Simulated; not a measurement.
# Al2O3 (Corundum): converging the G0W0 gap, part 2 of 2

Aim: see how the G0W0 gap of Al2O3 (Corundum) on PBE moves with empty bands and screening cutoff, and what each rung costs.

G0W0 on PBE, plane waves, PAW. Known limits of the many-body steps: not at the basis limit.

So far. Step 4 (466 empty bands, screening to 180 eV): Against the run with 4×4×4 mesh, 216 empty bands, screening to 108 eV, the gap moves by +0.21 eV.

## (5) Changing the frequency model: 4×4×4 mesh, 466 empty bands, screening to 180 eV, plasmon pole

A plasmon pole stands in for the full frequency dependence of the screening; this run shows what that costs in accuracy.

File input.yaml:

```yaml
crystal:
  lattice:
    - [2.38025, 1.3742379782, 4.3318666667]
    - [-2.38025, 1.3742379782, 4.3318666667]
    - [0.0, -2.7484759565, 4.3318666667]
  atoms:
    - { symbol: Al, position: [0.35216, 0.35216, 0.35216] }
    - { symbol: Al, position: [0.14784, 0.14784, 0.14784] }
    - { symbol: Al, position: [0.64784, 0.64784, 0.64784] }
    - { symbol: Al, position: [0.85216, 0.85216, 0.85216] }
    - { symbol: O, position: [0.55668, 0.94332, 0.25] }
    - { symbol: O, position: [0.25, 0.55668, 0.94332] }
    - { symbol: O, position: [0.94332, 0.25, 0.55668] }
    - { symbol: O, position: [0.44332, 0.05668, 0.75] }
    - { symbol: O, position: [0.75, 0.44332, 0.05668] }
    - { symbol: O, position: [0.05668, 0.75, 0.44332] }
kpoints:
  mp_grid: { grid: [4, 4, 4] }
hamiltonian:
  xc: pbe
scf:
  occupations: { method: fixed }
gw:
  n_empty_bands: 466
  ecut_chi: 180.0
  qp_bands: [v3, c3]
  qp_kpoints: band_edges
  screening: { model: godby_needs }
```

Started as:

```sh
$ dft run input.yaml --threads 3 --pin off --max-ram 92160MiB --backend cuda --events-out ev --progress --plain --runs-dir out --devices 1 --max-vram 13GiB  # rebuilt from the run's record
```

Numbers of over 12 decimals in the logs are rounded to 6 here.

The log of the run:

```text
GPUs: using 1 of 1 available (devices: 1).
[...]
GPU FFT provider: cuFFT
GPU libraries: cuBLAS 13.8.2, cuFFT 12.4.0, cuSOLVER 12.3.4
Crystal: 10 atoms, lattice volume = 85.018 Å³
Basis set: ecut = 420 eV, 1653 PW (Γ)
Bands: 34, of which v1, the nominal top of the filled ones, is band 24 counted from 1 (23 counted from 0)
Symmetry: 12 space group operations
[...]
k-points: 13 of 64
[...]
1    23      7.5967   -26.8143     4.2492   -21.1261  0.8108     6.1475     6.1577  root
[...]
12    24      7.3684   -26.7487     4.2863   -20.9898  0.8105     5.8848     5.8957  root
    12    25     16.4293   -10.5419    -4.2620   -16.2397  0.8475    17.8727    17.8651  root
    12    26     16.4293   -10.5419    -4.2620   -16.2397  0.8475    17.8727    17.8651  root
    12    27     18.8590    -7.1141    -4.5683   -13.0268  0.8615    20.2107    20.2035  root
[key lines of the parts left out:]
SCF converged after 6 iterations
Free energy (F): -5569.550833 eV
Fermi energy:    7.750965 eV
```

Wall time 42 s (1 × NVIDIA H100 80GB HBM3 (shared by 6 runs) with 3 threads of AMD EPYC 7R13 (Zen 3), shared host); peak memory 3 GiB.

This step gave:

```yaml
bands_summed: 490
plasmon_pole_fit_frequency: 27.90 eV
rpa_eps_infinity_on_this_mesh_eigenvalues: 3.058, 3.089, 3.089
plane_waves_in_the_screening_matrix: 465
g0w0_gap_on_the_mesh: 8.912 eV
k_of_the_valence_top: 0, 0, 0
k_of_the_conduction_bottom: 0, 0, 0
starting_gap_on_the_mesh: 6.217 eV
least_direct_g0w0_gap_on_the_computed_points: 8.912 eV
```

Against the run with 4×4×4 mesh, 466 empty bands, screening to 180 eV, the gap moves by −0.06 eV.

## (6) Changing the files and raising the bands: 4×4×4 mesh, 691 empty bands, screening to 234 eV, hard PAW files

Other atomic data (hard PAW) test the pseudisation: the cutoff goes from 420 to 930 eV and the valence electrons from 48 to 80, which opens shells that were frozen. Bands and screening cutoff change too, so the step is no clean test of the files.

Changes to input.yaml since step 5:

```diff
@@ -20,2 +20,3 @@
   xc: pbe
+  pseudopotentials: { kind: paw, source: dft }
 scf:
@@ -23,6 +24,6 @@
 gw:
-  n_empty_bands: 466
-  ecut_chi: 180.0
+  n_empty_bands: 691
+  ecut_chi: 234.0
   qp_bands: [v3, c3]
   qp_kpoints: band_edges
-  screening: { model: godby_needs }
+  screening: { model: contour_deformation }
```

The log of the run:

```text
GPUs: using 1 of 1 available (devices: 1).
[...]
GPU FFT provider: cuFFT
GPU libraries: cuBLAS 13.8.2, cuFFT 12.4.0, cuSOLVER 12.3.4
Crystal: 10 atoms, lattice volume = 85.018 Å³
Basis set: ecut = 930 eV, 5487 PW (Γ)
Bands: 50, of which v1, the nominal top of the filled ones, is band 40 counted from 1 (39 counted from 0)
Symmetry: 12 space group operations
[...]
k-points: 13 of 64
[...]
1    39      9.1833   -26.8219     3.9852   -21.1306  0.8049     7.4571     7.4772  root
[...]
12    40      8.9555   -26.7568     4.0258   -20.9974  0.8045     7.2009     7.2221  root
    12    41     18.0185   -10.5057    -4.4743   -16.2076  0.8439    19.2537    19.2461  root
    12    42     18.0185   -10.5057    -4.4743   -16.2076  0.8439    19.2537    19.2461  root
    12    43     20.4408    -7.0507    -4.7945   -12.9885  0.8570    21.5911    21.5840  root
[key lines of the parts left out:]
SCF converged after 8 iterations
Free energy (F): -13143.878472 eV
Fermi energy:    9.338907 eV
```

Run time: 66 s. Hardware: 1 × NVIDIA H100 80GB HBM3 (shared by 6 runs) with 3 threads; peak memory 3.1 GiB.

Numbers from this step:

```yaml
bands_summed: 731
rpa_eps_infinity_on_this_mesh_eigenvalues: 3.085, 3.118, 3.118
plane_waves_in_the_screening_matrix: 683
g0w0_gap_on_the_mesh: 8.999 eV
k_of_the_valence_top: 0, 0, 0
k_of_the_conduction_bottom: 0, 0, 0
starting_gap_on_the_mesh: 6.225 eV
least_direct_g0w0_gap_on_the_computed_points: 8.999 eV
```

Against the run with 4×4×4 mesh, 466 empty bands, screening to 180 eV, the gap moves by +0.03 eV.

## (7) Side by side

Times are wall times on 1 × NVIDIA H100 80GB HBM3 (shared by 6 runs) with 3 threads of AMD EPYC 7R13 (Zen 3), shared host, good to a factor of about two.

```tsv
mesh	files	frequency	bands summed	cutoff (eV)	start (eV)	G0W0 (eV)	time	host memory (GiB)
4×4×4	default PAW	contour deformation	100	54	6.217	8.589	9.7 s	1.1
4×4×4	default PAW	contour deformation	240	108	6.217	8.764	14 s	1.2
4×4×4	default PAW	contour deformation	490	180	6.217	8.971	29 s	1.7
4×4×4	default PAW	plasmon pole	490	180	6.217	8.912	42 s	3.0
4×4×4	hard PAW	contour deformation	731	234	6.225	8.999	66 s	3.1
```

How the two edges are built up, in eV (the quasiparticle level is the starting level plus Σx plus Σc less Vxc):

```tsv
run	edge	start	Σx	Σc	Vxc	Z	QP
100 bands	valence top	7.75	-26.91	4.66	-21.39	0.82	6.88
100 bands	conduction bottom	13.97	-11.38	-3.74	-16.63	0.86	15.47
240 bands	valence top	7.75	-26.91	4.35	-21.39	0.81	6.57
240 bands	conduction bottom	13.97	-11.38	-3.88	-16.63	0.85	15.33
490 bands	valence top	7.75	-26.91	4.05	-21.39	0.81	6.27
490 bands	conduction bottom	13.97	-11.38	-3.97	-16.63	0.85	15.24
```

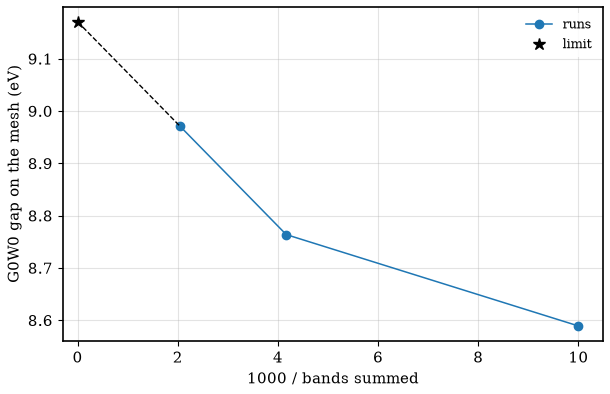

The gap against one over the number of bands; the dashed line carries the two highest rungs to the limit.

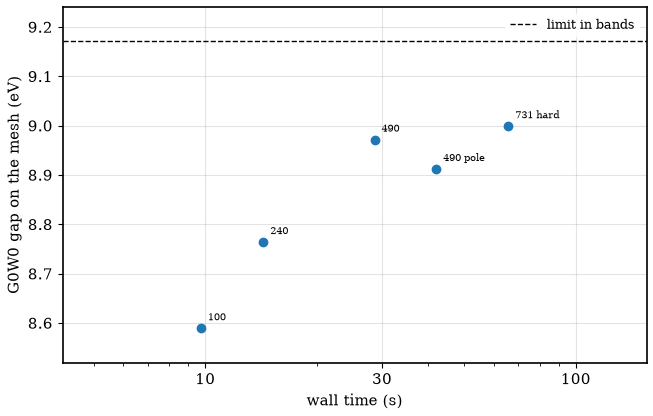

Result against wall time.

## (8) Outcome

```yaml
100_bands_54_ev: 8.589 eV
240_bands_108_ev: 8.764 eV
490_bands_180_ev: 8.971 eV
estimated_limit_in_bands_and_cutoff: 9.17 eV
mesh_and_start: 4×4×4, PBE
```

**Reading.** A line in one over the bands through the two highest rungs gives 9.17 eV, +0.20 eV from the top rung; the pair below gives 8.89 eV, so the estimate is still climbing. The rungs stand 0.58 eV (100 bands), 0.41 eV (240 bands) and 0.20 eV (490 bands) from it. From 100 to 490 bands the gap moves by +0.38 eV while the time grows 2.9-fold. Σc changes by −0.61 eV at the valence top and −0.23 eV at the conduction bottom, so the valence edge carries most of the change. The plasmon-pole model gives −0.06 eV against contour deformation, 2 % of the correction, and saved no time in this program. With hard PAW files and 731 bands the gap is 9.00 eV; the line for the default PAW files gives 9.04 eV at that count, a difference of −0.04 eV that holds the line's own error too.

[Paths, hosts, dates, memory and timing lines, banners, echoed tables and standing remarks are left out of the program output.]

[Logs are printed without paths, hosts, clocks, repeated set-up lines and the standing remarks that a program may print on its own settings, such as how far it seeks lower states.]

[Runs of the session that timed out or met a known fault of the program may be left out.]

[Cells called generated may have been cut or substituted from an entry of the Crystallography Open Database or the Materials Project.]

[Hosts, paths, dates, database ids (printed as entryN), source tags and the programs' standing remarks are cut or masked in the printed files.]
